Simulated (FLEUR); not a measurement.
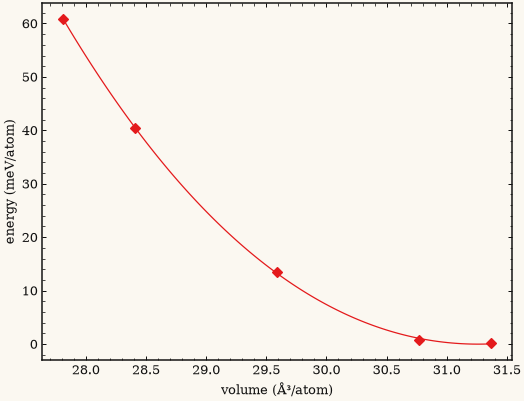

Method: all-electron LAPW DFT, collinear spins; energies at scaled volumes of the given cell, shape and fractions fixed, counted from the fit's minimum, third-order Birch-Murnaghan fit (FLEUR MaX-R8.1 (later development tree)). Level: AM05, collinear spin, no spin-orbit coupling.

k mesh 8×8×8; occupations Fermi–Dirac; smearing width 0.05 eV; potentials all electron; program settings basis FLAPW, kmax 4.1 1/bohr.

Cell as given: a = 4.374 Å, b = 4.374 Å, c = 4.374 Å, α = 60.00°, β = 60.00°, γ = 60.00°; 2 atoms.

**Figure.** Energy against volume for ErBi, space group Fm-3m (No. 225).

A third-order Birch–Murnaghan fit gives V0 = 31.26 Å³/atom, B0 = 44.3 GPa. The energy falls from 60.77 meV/atom at volume 27.81 Å³/atom to 0.17 meV/atom at 31.36 Å³/atom.

Limits of the calculation: the fit and the printed pressures don't fully agree, or the minimum lies near the end of the range; may lie on a higher state; spin-orbit coupling left out, heavy elements.
